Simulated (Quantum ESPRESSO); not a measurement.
# Neighbours in RbMnF₃, shell by shell

RbMnF₃ (space group Pm3̄m, No. 221), a = 4.224 Å. This is the relaxed structure, by PBEsol+U in Quantum ESPRESSO.

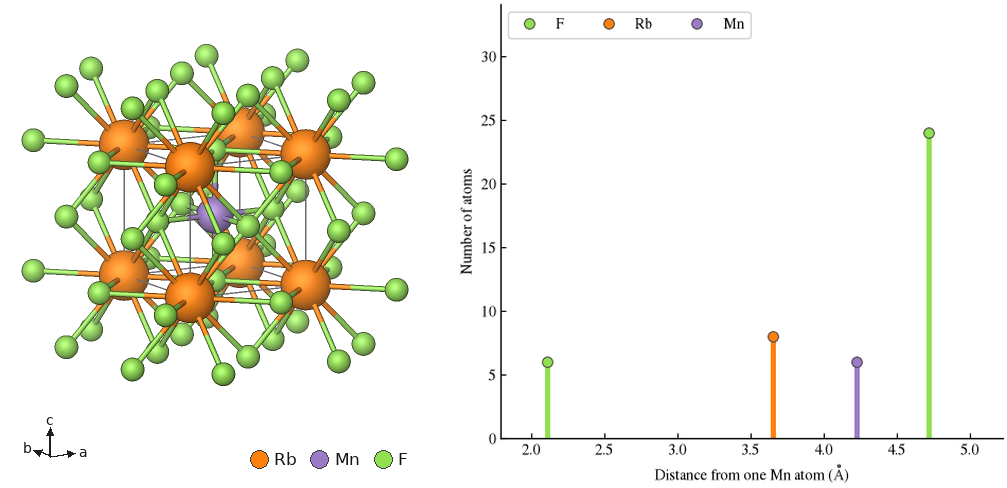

Counting outward from one Mn, the atoms come in shells: 6 F at 2.11 Å, 8 Rb at 3.66 Å, 6 Mn at 4.22 Å and 24 F at 4.72 Å. These are the distances at which a pair distribution function of the crystal peaks. The nearest other Mn atoms lie 4.22 Å away, 2.00 times as far as the first shell.

| distance (Å) | element | atoms |
| --- | --- | --- |
| 2.112 | F | 6 |
| 3.658 | Rb | 8 |
| 4.224 | Mn | 6 |
| 4.723 | F | 24 |

Cost of the run (Quantum ESPRESSO's pw.x, cell relaxation, PBEsol+U, spin-polarised, RbMnF3, 10 atoms, k-mesh 4×4×4, cutoff 612.3 eV): 5.2 min of wall time on 4 MPI ranks of Arm Neoverse V1, shared host.

[This study's Quantum ESPRESSO runs used version 7.5.]
